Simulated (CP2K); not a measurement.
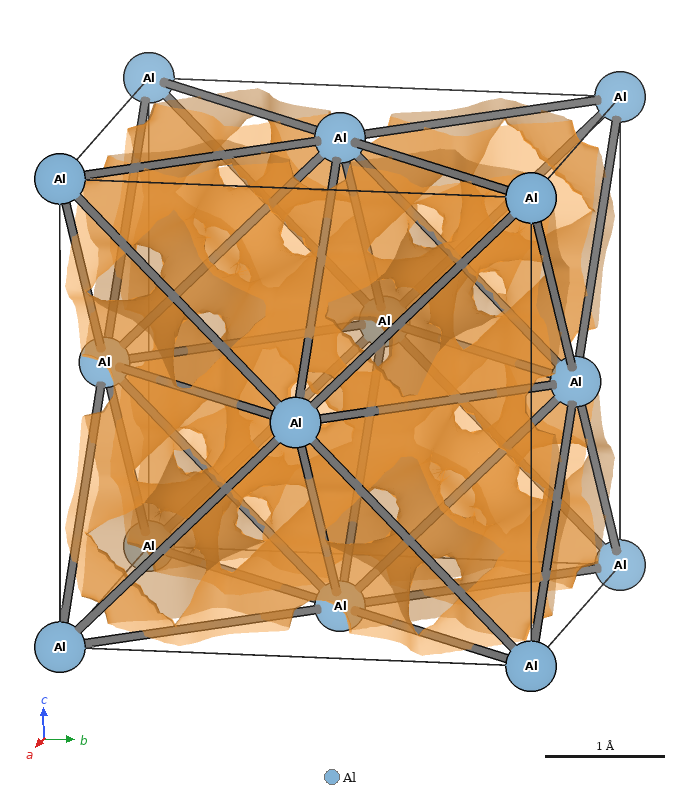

*Al. Isosurface of the ELF at 0.55 (orange), seen slightly off an axis. Only the valence region is drawn (cores and ρ < 0.01 e/Å³ removed). Sticks mark near contacts.*

Space group Fm-3m.

Level of theory: Kohn-Sham DFT of a periodic cell, PBE, GTH-PBE with UZH-TZVP basis (CP2K).

In a pseudopotential calculation such maps are meaningful between the atoms, not at the nuclei.

```yaml
crystal:
  lattice:
    - [2.86351, 1.65325, -2.33804]
    - [0.00000, 3.30649, 2.33804]
    - [2.86351, -1.65325, 2.33804]
  atoms:
    - { symbol: Al, position: [0.00000, 0.00000, 0.00000] }
    - { symbol: Al, position: [0.00000, 0.50000, 0.50000] }
    - { symbol: Al, position: [0.50000, 0.50000, 0.00000] }
    - { symbol: Al, position: [0.50000, 0.00000, 0.50000] }
```

Describe the localisation domains.

Answer. At this value the surface marks out one network that runs through the whole crystal, counted in one cell of 4 atoms. Regions shared between cells count once. There are no localised bonds or lone pairs at this value. Profiles from the grid: Al–Al (2.86 Å): the ELF peaks at about 0.65 between the atoms.

Run time: the PBE single point behind this took 47 s of wall time on one thread of Arm Neoverse V1. The command was `OMP_NUM_THREADS=1 cp2k.psmp -i al_scf.inp -o al_scf.out`. The host was shared with other jobs, which can slow a run.
